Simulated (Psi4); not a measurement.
# NH3 (ammonia), step by step

Wanted: a geometry optimisation (singlet NH3, PBE0/def2-SVPD), then the energy (doublet [NH3]+, UPBE0/def2-SVPD), then a structure relaxation (doublet [NH3]+, UPBE0/def2-SVPD), then the energy (doublet [NH3]−, UPBE0/def2-SVPD), then a structure relaxation (doublet [NH3]−, UPBE0/def2-SVPD) of H3N. 

The results are computed with Psi4 1.11.

**The experiment to reproduce.**

NIST CCCBDB quotes, for the gas: adiabatic ionisation energy 10.07 eV; dipole moment 1.47 D.

The runs below are set against these values where they give the same quantity.

### 1 The structure to begin with

NH3 has 4 atoms, charge 0, and is taken as a singlet. As SMILES, `N`. The shape is that of a PBE0-D4/def2-TZVP optimisation. The run starts from this shape.

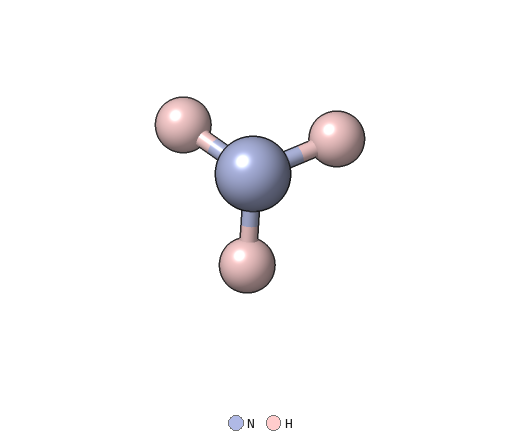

Viewed from a chosen angle; nitrogen light blue, hydrogen pink.

### 2 A structure relaxation at PBE0/def2-SVPD (density fitting) (run 1)

calc.dat reads:

```
memory 1.6 GB

molecule m {
  0 1
  N     -0.069910     0.249470     0.110930
  H      0.490470    -0.301820     0.749180
  H     -0.887480    -0.301940    -0.118910
  H      0.466920     0.354280    -0.741200
  symmetry c1
}

set globals {
  reference rks
}

e = optimize('pbe0/def2-SVPD')
```

Started as:

```console
$ psi4 -n 1 calc.dat calc.out
```

calc.out:

```text
Psi4 1.11 release

gradient() will perform analytic gradient computation.

   => Loading Basis Set <=

    Name: DEF2-SVPD
    Role: ORBITAL
    Keyword: BASIS

         ---------------------------------------------------------
                                   SCF
                              RKS Reference
                        1 Threads,   1525 MiB Core
         ---------------------------------------------------------

  ==> Geometry <==

    Molecular point group: c1
    Full point group: C1

    Geometry (in Angstrom), charge = 0, multiplicity = 1:

       Center              X                  Y                   Z               Mass
    ------------   -----------------  -----------------  -----------------  -----------------
         N           -0.016552279052     0.059066491715     0.026264401591    14.003074004430
         H            0.543827720948    -0.492223508285     0.664514401591     1.007825032230
         H           -0.834122279052    -0.492343508285    -0.203575598409     1.007825032230
         H            0.520277720948     0.163876491715    -0.825865598409     1.007825032230

  Running in c1 symmetry.

  Rotational constants: A =      9.98899  B =      9.98872  C =      6.30654 [cm^-1]
  Rotational constants: A = 299462.26821  B = 299454.39360  C = 189065.44340 [MHz]
  Nuclear repulsion =   11.949539011427511

  Charge       = 0
  Multiplicity = 1
  Electrons    = 10
  Nalpha       = 5
  Nbeta        = 5

  ==> Algorithm <==

  SCF Algorithm Type is DF.
  DIIS enabled.
  MOM disabled.
  Fractional occupation disabled.
  Guess Type is SAD.
  Energy threshold   = 1.00e-08
  Density threshold  = 1.00e-08
  Integral threshold = 1.00e-12

  ==> Primary Basis <==

  Basis Set: DEF2-SVPD
    Blend: DEF2-SVPD
    Number of shells: 20
    Number of basis functions: 44
    Number of Cartesian functions: 46
    Spherical Harmonics?: true
    Max angular momentum: 2

  ==> DFT Potential <==

   => LibXC <=

    Version 7.1.2

   => Composite Functional: PBE0 <=

    PBE0 Hyb-GGA Exchange-Correlation Functional

    Deriv               =              1
    GGA                 =           TRUE
    Meta                =          FALSE

    Exchange Hybrid     =           TRUE
    MP2 Hybrid          =          FALSE

   => Exchange Functionals <=

    0.7500   Perdew, Burke & Ernzerhof

   => Exact (HF) Exchange <=

    0.2500               HF

   => Correlation Functionals <=

    1.0000   Perdew, Burke & Ernzerhof

   => LibXC Density Thresholds  <==

    XC_HYB_GGA_XC_PBEH:  1.00E-15

   => Molecular Quadrature <=

    Radial Scheme          =       TREUTLER
    Pruning Scheme         =           NONE
    Nuclear Scheme         =       TREUTLER

    Blocking Scheme        =         OCTREE
    BS radius alpha        =              1
    Pruning alpha          =              1
    Radial Points          =             75
    Spherical Points       =            302
    Total Points           =          88188
    Total Blocks           =            710
    Max Points             =            256
    Max Functions          =             44
    Weights Tolerance      =       1.00E-15

   => Loading Basis Set <=

    Name: (DEF2-SVPD AUX)
    Role: JKFIT
    Keyword: DF_BASIS_SCF

  ==> Integral Setup <==

  DFHelper Memory: AOs need 0.002 GiB; user supplied 1.005 GiB.
  SCF_SUBTYPE=INCORE selected. In-core MEM_DF algorithm will be used.
  Using in-core AOs.

  ==> MemDFJK: Density-Fitted J/K Matrices <==

    J tasked:                   Yes
    K tasked:                   Yes
    wK tasked:                   No
    Memory [MiB]:              1029
    Algorithm:                 Core
    Schwarz Cutoff:           1E-12
    Mask sparsity (%):       0.0000
    Fitting Condition:        1E-10

   => Auxiliary Basis Set <=

  Basis Set: (DEF2-SVPD AUX)
    Blend: DEF2-UNIVERSAL-JKFIT
    Number of shells: 43
    Number of basis functions: 131
    Number of Cartesian functions: 153
    Spherical Harmonics?: true
    Max angular momentum: 4

  Cached 100.0% of DFT collocation blocks in 0.113 [GiB].

  Minimum eigenvalue in the overlap matrix is 1.3317114734E-03.
  Reciprocal condition number of the overlap matrix is 2.1194300951E-04.
    Using symmetric orthogonalization.

  ==> Pre-Iterations <==

  SCF Guess: Superposition of Atomic Densities via on-the-fly atomic UHF (no occupation information).

   -------------------------
    Irrep   Nso     Nmo
   -------------------------
     A         44      44
   -------------------------
    Total      44      44
   -------------------------

  ==> Iterations <==

                           Total Energy        Delta E     RMS |[F,P]|

   @DF-RKS iter SAD:   -56.08312524429852   -5.60831e+01   0.00000e+00
   @DF-RKS iter   1:   -56.27130465991481   -1.88179e-01   1.46766e-02 DIIS/ADIIS
   @DF-RKS iter   2:   -56.08904169296940    1.82263e-01   1.96486e-02 DIIS/ADIIS
   @DF-RKS iter   3:   -56.45337720645331   -3.64336e-01   2.70436e-04 DIIS/ADIIS
   @DF-RKS iter   4:   -56.45345148541549   -7.42790e-05   7.57730e-05 DIIS
   @DF-RKS iter   5:   -56.45345630194461   -4.81653e-06   1.81655e-05 DIIS
   @DF-RKS iter   6:   -56.45345656481012   -2.62866e-07   9.41906e-07 DIIS
   @DF-RKS iter   7:   -56.45345656598781   -1.17768e-09   4.74223e-08 DIIS
   @DF-RKS iter   8:   -56.45345656599208   -4.27747e-12   2.54225e-09 DIIS
  Energy and wave function converged.

  ==> Post-Iterations <==

   Electrons on quadrature grid:
      Ntotal   =    9.9999971978 ; deviation = -2.802e-06

    Orbital Energies [Eh]
    ---------------------

    Doubly Occupied:

[... 11 lines left out ...]
    Final Occupation by Irrep:
[... 5 lines left out ...]
  @DF-RKS Final Energy:   -56.45345656599208
[... 3 lines left out ...]
    Nuclear Repulsion Energy =             11.9495390114275111
    One-Electron Energy =                 -99.5512758972641620
    Two-Electron Energy =                  37.1791821201469901
    DFT Exchange-Correlation Energy =      -6.0309018003024173
    Empirical Dispersion Energy =           0.0000000000000000
    VV10 Nonlocal Energy =                  0.0000000000000000
    Total Energy =                        -56.4534565659920844
[... 14 lines left out ...]
 Dipole X            :         -0.0652362            0.2156503            0.1504141
 Dipole Y            :          0.2327705           -0.7695439           -0.5367734
 Dipole Z            :          0.1035035           -0.3421840           -0.2386805
[... 105 lines left out ...]
    Weights Tolerance      =       1.00E-15
[... 45 lines left out ...]
	                                 ==> Convergence Check <==
[... 1 line left out ...]
	Measures of convergence in internal coordinates in au.
[... 4 lines left out ...]
	   Step    Total Energy     Delta E     Max Force     RMS Force      Max Disp      RMS Disp   ~
[... 1 line left out ...]
	  Convergence Criteria     1.00e-06 *    3.00e-04 *             o    1.20e-03 *             o~
[... 132 lines left out ...]
    Weights Tolerance      =       1.00E-15
[... 62 lines left out ...]
                           Total Energy        Delta E     RMS |[F,P]|
[... 1 line left out ...]
   @DF-RKS iter   0:   -56.44881491402264   -5.64488e+01   2.72473e-04
   @DF-RKS iter   1:   -56.45348036699706   -4.66545e-03   7.94879e-05 DIIS
   @DF-RKS iter   2:   -56.45347818676433    2.18023e-06   1.00805e-04 DIIS/ADIIS
   @DF-RKS iter   3:   -56.45348657654432   -8.38978e-06   7.52297e-06 DIIS
   @DF-RKS iter   4:   -56.45348662281478   -4.62705e-08   1.43049e-06 DIIS
   @DF-RKS iter   5:   -56.45348662459587   -1.78109e-09   4.59314e-08 DIIS
   @DF-RKS iter   6:   -56.45348662460047   -4.59721e-12   4.65686e-09 DIIS
  Energy and wave function converged.
[... 22 lines left out ...]
    Final Occupation by Irrep:
[... 5 lines left out ...]
  @DF-RKS Final Energy:   -56.45348662460047
[... 3 lines left out ...]
    Nuclear Repulsion Energy =             11.9081421898077355
    One-Electron Energy =                 -99.4765432083284225
    Two-Electron Energy =                  37.1424329664037955
    DFT Exchange-Correlation Energy =      -6.0275185724835749
    Empirical Dispersion Energy =           0.0000000000000000
    VV10 Nonlocal Energy =                  0.0000000000000000
    Total Energy =                        -56.4534866246004654
[... 5 lines left out ...]
Properties computed using the SCF density matrix

 Multipole Moments:

 ------------------------------------------------------------------------------------
     Multipole            Electronic (a.u.)      Nuclear  (a.u.)        Total (a.u.)
 ------------------------------------------------------------------------------------

 L = 1.  Multiply by 2.5417464519 to convert [e a0] to [Debye]
 Dipole X            :         -0.0659076            0.2159807            0.1500732
 Dipole Y            :          0.2352008           -0.7707591           -0.5355583
 Dipole Z            :          0.1045855           -0.3427221           -0.2381365
 Magnitude           :                                                    0.6050237

 ------------------------------------------------------------------------------------

	total time  =          1 seconds =       0.02 minutes

         ------------------------------------------------------------
                                   SCF GRAD
         ------------------------------------------------------------

  ==> Geometry <==

    Molecular point group: c1
    Full point group: C1

    Geometry (in Angstrom), charge = 0, multiplicity = 1:

       Center              X                  Y                   Z               Mass
    ------------   -----------------  -----------------  -----------------  -----------------
         N           -0.016577642367     0.059159765214     0.026305699241    14.003074004430
         H            0.545691531395    -0.493477222254     0.667272340921     1.007825032230
         H           -0.837417686914    -0.493598198797    -0.204069490327     1.007825032230
         H            0.522061725151     0.165088921526    -0.828703449840     1.007825032230

  Nuclear repulsion =   11.908142189807736

  ==> Basis Set <==

  Basis Set: DEF2-SVPD
    Blend: DEF2-SVPD
    Number of shells: 20
    Number of basis functions: 44
    Number of Cartesian functions: 46
    Spherical Harmonics?: true
    Max angular momentum: 2

  ==> DFJKGrad: Density-Fitted SCF Gradients <==

    Gradient:                    1
    J tasked:                  Yes
    K tasked:                  Yes
    wK tasked:                  No
    Integrals threads:           1
    Memory [MiB]:             1144
    Schwarz Cutoff:          1E-12
    Fitting Condition:       1E-10

   => Auxiliary Basis Set <=

  Basis Set: (DEF2-SVPD AUX)
    Blend: DEF2-UNIVERSAL-JKFIT
    Number of shells: 43
    Number of basis functions: 131
    Number of Cartesian functions: 153
    Spherical Harmonics?: true
    Max angular momentum: 4

  ==> DFT Potential <==

   => LibXC <=

    Version 7.1.2

   => Composite Functional: PBE0 <=

    PBE0 Hyb-GGA Exchange-Correlation Functional

    Deriv               =              1
    GGA                 =           TRUE
    Meta                =          FALSE

    Exchange Hybrid     =           TRUE
    MP2 Hybrid          =          FALSE

   => Exchange Functionals <=

    0.7500   Perdew, Burke & Ernzerhof

   => Exact (HF) Exchange <=

    0.2500               HF

   => Correlation Functionals <=

    1.0000   Perdew, Burke & Ernzerhof

   => LibXC Density Thresholds  <==

    XC_HYB_GGA_XC_PBEH:  1.00E-15

   => Molecular Quadrature <=

    Radial Scheme          =       TREUTLER
    Pruning Scheme         =           NONE
    Nuclear Scheme         =       TREUTLER

    Blocking Scheme        =         OCTREE
    BS radius alpha        =              1
    Pruning alpha          =              1
    Radial Points          =             75
    Spherical Points       =            302
    Total Points           =          88174
    Total Blocks           =            710
    Max Points             =            256
    Max Functions          =             44
    Weights Tolerance      =       1.00E-15

  -Total Gradient:
     Atom            X                  Y                   Z
    ------   -----------------  -----------------  -----------------
       1        0.000007052298    -0.000025277958    -0.000010245039
       2        0.000059950475    -0.000019698190     0.000108329128
       3       -0.000124054245    -0.000019753578    -0.000006168222
       4        0.000056308939     0.000066463201    -0.000090286085

	total time  =          1 seconds =       0.02 minutes

    			-----------------------------------------

    			 OPTKING 3.0: for geometry optimizations

    			        with contributions from

    			-----------------------------------------

	                            ===> Fragment 1 <==

	 Z (Atomic Numbers)          Masses                          Geom
	       7.000000            14.003074         -0.03132720  0.11179575  0.04971057
	       1.000000             1.007825          1.03120754 -0.93253680  1.26096198
	       1.000000             1.007825         -1.58249008 -0.93276541 -0.38563545
	       1.000000             1.007825          0.98655368  0.31197285 -1.56602256

	 - Coordinate -           - BOHR/RAD -       - ANG/DEG -
	 R(1,2)           =         1.920089           1.016067
	 R(1,3)           =         1.920089           1.016067
	 R(1,4)           =         1.920090           1.016068
[... 5 lines of this table left out ...]
	 O(4,1,2,3)       =         1.052716          60.316181

	        --- Internal Coordinate Step in ANG or DEG, aJ/ANG or AJ/DEG ---
	-------------------------------------------------------------------------------
	           Coordinate      Previous         Force          Change          New
	           ----------      --------        ------          ------        ------
	               R(1,2)       1.01607       -0.00093       -0.00012       1.01594
	               R(1,3)       1.01607       -0.00093       -0.00012       1.01594
	               R(1,4)       1.01607       -0.00093       -0.00012       1.01594
[... 5 lines of this table left out ...]
	           O(4,1,2,3)      60.31618        0.00000        0.02742      60.34360
	-------------------------------------------------------------------------------

	                                 ==> Convergence Check <==

	Measures of convergence in internal coordinates in au.

	Criteria marked as inactive (o), active & met (*), and active & unmet ( ).

	----------------------------------------------------------------------------------------------
	   Step    Total Energy     Delta E     Max Force     RMS Force      Max Disp      RMS Disp
	----------------------------------------------------------------------------------------------
	  Convergence Criteria     1.00e-06 *    3.00e-04 *             o    1.20e-03 *             o
	----------------------------------------------------------------------------------------------
	     2     -56.45348662   -3.01e-05      1.13e-04 *    6.90e-05 o    4.80e-04 *    3.32e-04 o  ~
	----------------------------------------------------------------------------------------------

Next Geometry in Ang
	Fragment 1 (Ang)

	    N  -0.0166037966   0.0592540887   0.0263470188
	    H   0.5456058492  -0.4934649538   0.6671005189
	    H  -0.8372254216  -0.4935857467  -0.2040664533
	    H   0.5219812963   0.1649698775  -0.8285759844

    Final optimized geometry and variables:
    Molecular point group: c1
    Full point group: C1

    Geometry (in Angstrom), charge = 0, multiplicity = 1:

    N           -0.016577642367     0.059159765214     0.026305699241
    H            0.545691531395    -0.493477222254     0.667272340921
    H           -0.837417686914    -0.493598198797    -0.204069490327
    H            0.522061725151     0.165088921526    -0.828703449840

    Psi4 run time: 0:00:06.02
```

Standard output:

```text
Optimizer: Optimization complete!
```

It took 7.5 s on 1 thread of Intel Xeon Platinum 8259CL at 2.50GHz (Skylake/Cascade Lake), shared host; peak memory 0.35 GiB.

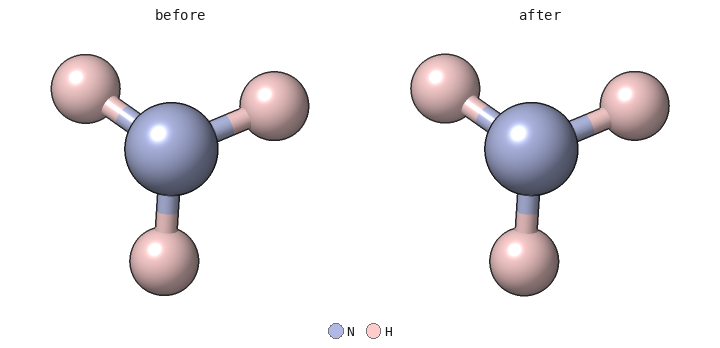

Before and after, at one scale.

After the run. Bond lengths: N1–H2 1.016 Å, N1–H3 1.016 Å, N1–H4 1.016 Å. Angles: H2–N1–H3 107.1°, H2–N1–H4 107.1°, H3–N1–H4 107.1°.

### 3 The doublet cation: a single-point energy at UPBE0/def2-SVPD (density fitting) (run 2)

job.inp reads:

```
memory 1600 mb

molecule {
  1 2
  N     -0.069935     0.249563     0.110971
  H      0.492334    -0.303074     0.751938
  H     -0.890775    -0.303195    -0.119404
  H      0.468704     0.355492    -0.744038
  symmetry c1
}

set globals {
  reference uks
}

energy_value = energy("pbe0/def2-SVPD")
```

Started as:

```console
$ psi4 job.inp job.out -n 1
```

job.out, cut to the lines that bear on the results:

```text
[...]
  Running in c1 symmetry.
[...]
  Nuclear repulsion =   11.908143186219986
[...]
  Multiplicity = 2
[...]
  Nalpha       = 5
  Nbeta        = 4
[...]
    Number of basis functions: 44
[...]
   @DF-UKS iter   1:   -56.03649496395210    4.30055e-02   4.92522e-03 ADIIS/DIIS
[...]
   @DF-UKS iter   7:   -56.05679395097795   -4.95523e-08   3.36217e-07 DIIS
[...]
   @S^2 Observed:                7.530956832E-01
[...]
  @DF-UKS Final Energy:   -56.05679395097795
   => Energetics <=
    Nuclear Repulsion Energy =             11.9081431862199860
    One-Electron Energy =                 -95.3192543427348653
    Two-Electron Energy =                  33.1434807953460222
    DFT Exchange-Correlation Energy =      -5.7891635898090978
    Empirical Dispersion Energy =           0.0000000000000000
    VV10 Nonlocal Energy =                  0.0000000000000000
    Total Energy =                        -56.0567939509779549
[...]
```

Run time: 4.5 s. Hardware: 1 thread of Intel Xeon Platinum 8259CL at 2.50GHz (Skylake/Cascade Lake), shared host; peak memory 0.31 GiB.

(Part 1 of 3 ends here.)
